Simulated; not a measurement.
# Infrared spectrum of MgO from first principles

MgO in the hexagonal space group P6̄m2; a = 2.909 Å and c = 2.658 Å. The modes were computed with PBEsol by linear response (a plane-wave cutoff of 420 eV and 12 × 12 × 8 k-points), at the computed lattice constants. Each line is drawn with a width of 10 cm⁻¹, chosen for the plot; the lines are those of transverse modes, and the longitudinal ones of polar modes lie higher.

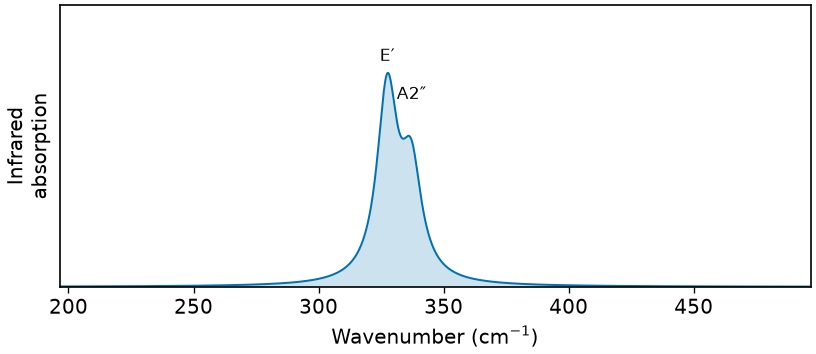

The primitive cell has two atoms, so there are 3 optical modes at the zone centre; they fall on two frequencies. The strongest infrared line is the E′ one at 327.5 cm⁻¹. Away from the zone centre this structure has imaginary frequencies with PBEsol, so it isn't stable at this level.

| frequency (cm⁻¹) | modes | symmetry | infrared (strongest = 100) |
| --- | --- | --- | --- |
| 327.5 | 2 | E′ | 100 |
| 337.1 | 1 | A2″ | 56 |

This is not the usual form of MgO, which has the space group Fm3̄m.

Measured cost: 21 s on 4 threads of Arm Neoverse V1, shared host (DFPT phonons, PBEsol, MgO, 2 atoms, k-mesh 12×12×8, cutoff 420 eV).
